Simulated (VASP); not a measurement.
# Bands of Mg₂Al₂Se₅ along high-symmetry lines

A slab with the composition Mg₂Al₂Se₅, 12.5 Å thick, a = 3.887 Å in the plane. These bands were computed with LDA in VASP (a plane-wave cutoff of 300 eV and 9 × 9 × 1 k-points). Dots are the computed points. Zero is the top of the valence band.

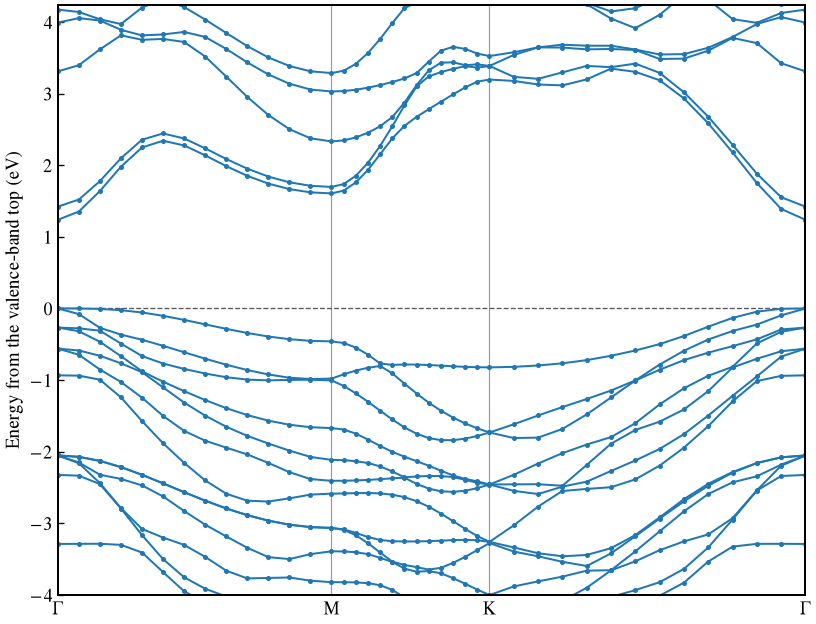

Both band edges lie at Γ on this path. The gap is 1.24 eV and direct on this path, to within 0.01 eV. LDA as a rule gives too small a gap, so the measured one is probably larger. The run leaves out spin–orbit coupling, which splits some of these bands by up to a few tenths of an eV.

| point | highest filled (eV) | lowest empty (eV) | difference (eV) |
| --- | --- | --- | --- |
| Γ | 0.00 | 1.24 | 1.24 |
| M | −0.46 | 1.61 | 2.07 |
| K | −0.82 | 3.20 | 4.02 |

Cost of the run (VASP, SCF, bands and DOS, LDA, Mg2Al2Se5, 9 atoms, k-mesh 9×9×1, cutoff 300 eV): 25 s of wall time on 4 MPI ranks of AMD EPYC 9R45 (Zen 5), shared host.
